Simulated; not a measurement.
# The crystal structure of BaO

BaO in the hexagonal space group P6₃/mmc, a = 3.703 Å and c = 6.472 Å. The picture shows the structure after relaxing cell and atoms with LDA.

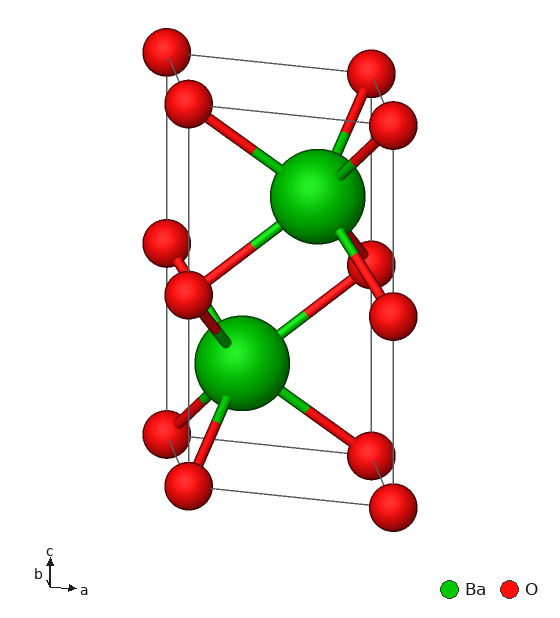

Thin lines mark the conventional cell.

Each Ba has six O neighbours, 2.68 Å away, at the corners of a regular trigonal prism. The BaO₆ trigonal prisms share edges and corners with one another. Each O is bound to six Ba. The bonds link all atoms into one three-dimensional net.

The conventional cell holds 2 formula units in 76.9 Å³, which makes a density of 6.62 g/cm³. This is not the usual form of BaO, which has the space group Fm3̄m.

The run (cell relaxation, LDA, BaO, 4 atoms, k-mesh 9×9×4, cutoff 420 eV) took 3.2 s on 4 threads of Arm Neoverse V2, shared host.
